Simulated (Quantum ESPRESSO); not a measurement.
# Atomic motion in the optical modes of CaC₂

CaC₂ in the orthorhombic space group Immm. Drawn are two of the zone-centre modes. The arrows give direction and relative size of each atom's displacement. Modes computed with PBEsol in Quantum ESPRESSO (a plane-wave cutoff of 1116 eV and 8 × 8 × 8 k-points), at the computed lattice constants.

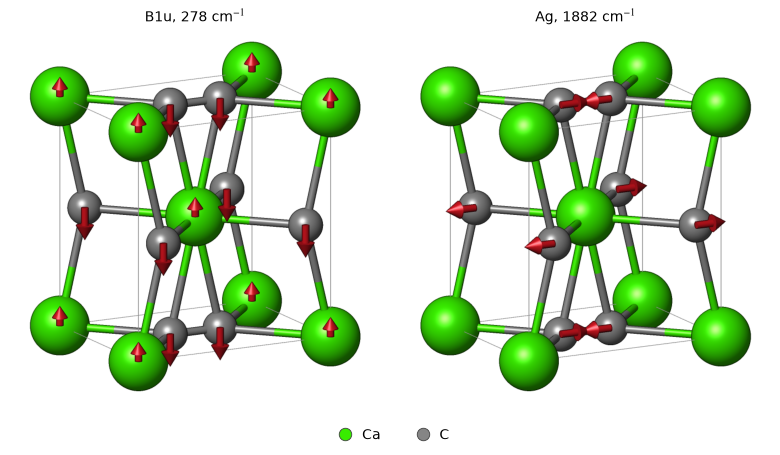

- The B1u mode at 278 cm⁻¹: C has 63 % of the kinetic energy. It absorbs infrared light.
- The Ag mode at 1882 cm⁻¹: the Ca atom stays at rest and the C atoms move. It absorbs no infrared light.
- The electric field that a polar vibration sets up near the zone centre splits off a longitudinal mode at a higher frequency, which isn't drawn here.

The structure is taken as given: this run doesn't tell whether it is the form that the compound takes at room conditions.

Wall times in the study that this comes from, which may hold more runs than are used here (PBEsol, CaC2, 3 atoms, k-mesh 8×8×8, cutoff 82 Ry), on shared hosts:

| program | run | hardware | wall time |
| --- | --- | --- | --- |
| Quantum ESPRESSO's pw.x | SCF | 4 MPI ranks of Arm Neoverse V1 | 32 s |
| Quantum ESPRESSO's ph.x | phonons by linear response | 4 MPI ranks of Arm Neoverse V1 | 11 min |
| Quantum ESPRESSO's dynmat.x | zone-centre modes, IR and Raman | 1 thread of Arm Neoverse V1 | 0.46 s |

Each time is that of one step. Some steps read the files of earlier runs, which need not all be listed here.

[This study's Quantum ESPRESSO runs used version 7.5.]
